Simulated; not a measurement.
# Ca₂AlFeO₅: which moments are parallel?

Ca₂AlFeO₅, orthorhombic, space group Ima2 (No. 46). Collinear spins, PBEsol+U. Red arrows stand for moments up, blue ones for moments down; the arrows' direction in space is only a way to draw them. Other atoms are drawn small. Thin lines mark a cell that repeats in the calculation.

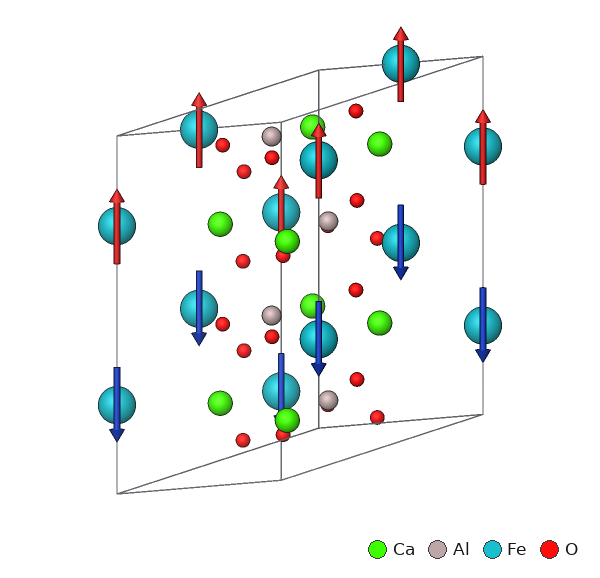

The Fe atoms carry 3.84 μB each, as the program attributes them to the atoms. Weaker moments, up to 0.20 μB on O, have no arrow. Counted once each, as many moments point up as down, so the order is antiferromagnetic; the picture shows some atoms more than once. Seen from any one Fe atom, of the 4 Fe at 3.93 Å, 2 are parallel and 2 antiparallel; both Fe at 5.44 Å are antiparallel; both Fe at 5.69 Å are parallel. One run doesn't tell whether another order has a lower energy.

The run (SCF, PBEsol+U, spin-polarised, Ca2AlFeO5, 36 atoms, k-mesh 8×4×8, cutoff 420 eV) took 29 s on 1 × NVIDIA GB200 (shared by up to 2 runs) with 32 threads of Arm Neoverse V2, shared host.
